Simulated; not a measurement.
Run report: LiLa$_{24}$O$_{36}$ (charge +1), single-point calculation (part 1 of 4)

- system: LiLa$_{24}$O$_{36}$ (defect cell, 61 atoms in the cell, total charge +1)
- method: DFT PBE, scalar-relativistic, plane waves, PAW, spin-polarised

The structure derives from an entry of the Crystallography Open Database.

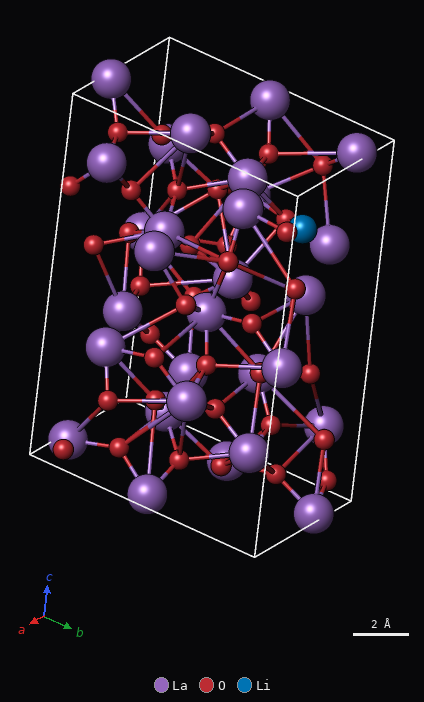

The structure (ball-and-stick view of the cell of the calculation, seen slightly off an axis). An atom can appear more than once, as a periodic image.

Summary:

| quantity | value |
| --- | --- |
| outcome | converged |
| electrons treated | 482 |
| free energy | −170641.3461 eV |
| Fermi energy | 12.104 eV |
| gap on the k-point mesh | none (metallic) |
| net moment of the cell | 0.57 μB |
| integrated absolute moment | 2.74 μB |
| largest force (length of the vector) | 3.669 eV/Å |
| hardware | 8 threads of Arm Neoverse V2, 24 GiB of memory available, shared host |
| wall time | 5.5 min (CPU time 43 min) |
| peak memory | 13 GiB |

Notes:

The cell is charged and computed with a neutralising background, so its energy and pressure depend on the cell and aren't those of a real crystal.

The input:
```yaml
crystal:
  lattice:
    - [-5.895, 3.40348, -6.12]
    - [5.895, -3.40348, -6.12]
    - [-5.895, -10.21044, 6.12]
  atoms:
    - { symbol: La, position: [0.8628581263, 0.7246290153, 0.8650778053] }
    - { symbol: La, position: [0.3399508143, 0.178170564, 0.8082931229] }
    - { symbol: La, position: [0.0218237091, 0.4311045857, 0.6890708716] }
    - { symbol: La, position: [0.5954892724, 0.9306200642, 0.6434199179], spin: 0.5 }
    - { symbol: La, position: [0.2185489052, 0.0677062136, 0.5139470816] }
    - { symbol: La, position: [0.6936339136, 0.5580090042, 0.5042612237] }
    - { symbol: La, position: [0.3762825858, 0.6856981871, 0.3218104388] }
    - { symbol: La, position: [0.8926653412, 0.2255501697, 0.3444559038] }
    - { symbol: La, position: [0.5303503076, 0.3713258997, 0.1509123061] }
    - { symbol: La, position: [0.0554541114, 0.8676470225, 0.1792420628] }
    - { symbol: La, position: [0.7228473441, 0.0494522239, 0.0111723955] }
    - { symbol: La, position: [0.204310542, 0.5331994249, 0.009478053] }
    - { symbol: La, position: [0.4318424546, 0.5647964147, 0.8372238593], spin: 0.5 }
    - { symbol: La, position: [0.9639820713, 0.1641184488, 0.8488267415] }
    - { symbol: La, position: [0.6159568608, 0.3111274697, 0.6467544322] }
    - { symbol: La, position: [0.0496231381, 0.7994067193, 0.660724472], spin: 0.5 }
    - { symbol: La, position: [0.8333683761, 0.9571919148, 0.4856856515] }
    - { symbol: La, position: [0.2717276059, 0.4921676279, 0.5128720681] }
    - { symbol: La, position: [0.9507136134, 0.6173793111, 0.3154852081] }
    - { symbol: La, position: [0.463966593, 0.1174607467, 0.346552842] }
    - { symbol: La, position: [0.137523263, 0.3008825703, 0.1773459989] }
    - { symbol: La, position: [0.6237625827, 0.7826483131, 0.16824301] }
    - { symbol: La, position: [0.2611448691, 0.9476689878, -0.009276985] }
    - { symbol: La, position: [0.7865093777, 0.4356852855, -0.0194117689] }
    - { symbol: O, position: [0.960641462, 0.9571317398, 0.8824559837] }
    - { symbol: O, position: [0.4215526628, 0.3997231484, 0.9128308035] }
    - { symbol: O, position: [0.2091709732, 0.6629526908, 0.7175008625] }
    - { symbol: O, position: [0.7035817365, 0.1822238807, 0.7374629285] }
    - { symbol: O, position: [0.3344855044, 0.3175956939, 0.5668005158] }
    - { symbol: O, position: [0.7992883928, 0.7950552872, 0.5578054044] }
    - { symbol: O, position: [0.3991912606, 0.9143170076, 0.3907574741] }
    - { symbol: O, position: [0.9867851686, 0.4720533747, 0.4007122206] }
    - { symbol: O, position: [0.5978785109, 0.6070210893, 0.2367358748] }
    - { symbol: O, position: [0.0972013582, 0.1051566657, 0.2222889785] }
    - { symbol: O, position: [0.7852820845, 0.2925701506, 0.0688471697] }
    - { symbol: O, position: [0.276767169, 0.7744633017, 0.0531868833] }
    - { symbol: O, position: [0.7676767635, 0.1211474326, 0.8906184756] }
    - { symbol: O, position: [0.2251460494, 0.5626235182, 0.8725569873] }
    - { symbol: O, position: [0.8475127314, 0.6815674526, 0.7046677739] }
    - { symbol: O, position: [0.4573419933, 0.2821418626, 0.7283747744] }
    - { symbol: O, position: [0.073160296, 0.3754125527, 0.5421508903] }
    - { symbol: O, position: [0.6747445597, 1.0406765951, 0.5414536157] }
    - { symbol: O, position: [0.2568904938, 0.0996462853, 0.3793691723] }
    - { symbol: O, position: [0.7877875987, 0.6200959588, 0.3914508043] }
    - { symbol: O, position: [0.4321086353, 0.7865231848, 0.2167291625] }
    - { symbol: O, position: [0.942846473, 0.2811519851, 0.2205004471] }
    - { symbol: O, position: [0.6549287757, 0.5018642383, 0.0741005178] }
    - { symbol: O, position: [0.0650146645, 0.911294537, 0.0416738369] }
    - { symbol: O, position: [0.0915172297, 0.7463059111, 0.8721485464] }
    - { symbol: O, position: [0.5853806509, 0.2391130604, 0.8896071888] }
    - { symbol: O, position: [0.2339900673, 0.3677123725, 0.7200959096] }
    - { symbol: O, position: [0.8491690387, 0.9787348708, 0.7142454868] }
    - { symbol: O, position: [0.451639084, 0.0986362816, 0.556905221] }
    - { symbol: O, position: [0.9231007194, 0.5528311035, 0.5598582111] }
    - { symbol: O, position: [0.6148244109, 0.7856682005, 0.3903638925] }
    - { symbol: O, position: [0.1379549336, 0.2864791333, 0.3844854312] }
    - { symbol: O, position: [0.7626751054, 0.4121288403, 0.2314316039] }
    - { symbol: O, position: [0.2940186667, 0.9666335778, 0.2066903915] }
    - { symbol: O, position: [0.9685267775, 0.1272777188, 0.0450516303] }
    - { symbol: O, position: [0.4409031972, 0.6009466425, 0.0533787736] }
    - { symbol: Li, position: [0.4051560539, 0.8112671027, 0.7629912846], spin: 0.5 }
magnetization:
  spin_polarized: true
total_charge: 1
basis:
  ecutwfc: 420
  fft_grid_basis: typed
kpoints:
  mp_grid: { grid: [2, 2, 2] }
hamiltonian:
  xc: pbe
  pseudopotentials: { kind: paw }
scf:
  occupations: { method: gaussian, width: 0.05 }
output:
  forces: true
  stress: false
  eigenvalues: true
  bader: true
  write_density: true
  volumetric_format: npy
  populations: true
```

Command:
```bash
dft run input.yaml --threads 8 --pin off --max-ram 16384MiB --backend cpu --events-out ev --progress --plain --runs-dir out
```

Log:
```
La: projections on atomic orbitals take those of the free atom [Kr 4d10] 4f0 5s2 5p6 5d1 6s2, of charge +0.00 (hamiltonian.pseudopotentials.projection_atoms); the dataset's partial waves leave at most 1.9e-5 of an orbital's norm unspanned inside its sphere
Engine: dft, aarch64-unknown-linux-gnu
Pseudopotentials: kind: paw
Pseudopotential: La, paw, valence charge 11, recommended cutoff 420 eV (normal), La.paw
Pseudopotential: O, paw, valence charge 6, recommended cutoff 420 eV (normal), O.paw
Pseudopotential: Li, paw, valence charge 3, recommended cutoff 420 eV (normal), Li.paw
Functional definition: PBE
  parameter kappa = 0.804
  parameter beta = 0.06672455060314922
  exchange = pbe_x(kappa = kappa, mu = beta*pi^2/3)
  correlation = pbe_c(beta = beta)
Crystal: 61 atoms, lattice volume = 982.310 Å³
Basis set: ecut = 420 eV, 19233 PW (Γ), exchange–correlation on 128×128×180 points (8 copies of the dense FFT grid, shifted against one another)
Bands: 303, of which v1, the nominal top of the filled ones, is band 241 counted from 1 (240 counted from 0)
Symmetry: 1 space group operations
Space group: P1 (ITA 1), of the structure as read, at distance tolerance 9.9e-5 Å
Magnetic group: BNS 1.1 (UNI 1), of the structure as read, at distance tolerance 9.9e-5 Å
k-points: 8
Non-local potential: La, projectors of the file, l = 0: 3, l = 1: 2, l = 2: 2, l = 3: 3
Non-local potential: O, projectors of the file, l = 0: 2, l = 1: 2, l = 2: 1
Non-local potential: Li, projectors of the file, l = 0: 3, l = 1: 2, l = 2: 1
PAW form: soft (Blöchl's): semilocal exchange-correlation on the pseudo side does not see the compensation charge
PAW one-centre angular grid: La, 590 points (default); XC on 64 Gauss nodes
PAW one-centre angular grid: O, 110 points (default); XC on 64 Gauss nodes
PAW one-centre angular grid: Li, 110 points (default); XC on 64 Gauss nodes
Initial density: superposition of atomic densities (chi_scale 0.1, normalization cell, long waves kept (reshape's long-wave potential 0.36 eV rms))
Starting moments: Σ|m| = 2 μB on 4 of 61 sites
Initial wavefunctions: pseudopotential atomic-orbital guess
Functional: x = pbe(κ = 0.804, μ = 0.2195149727645171), c = pbe(β = 0.06672455060314922)
```
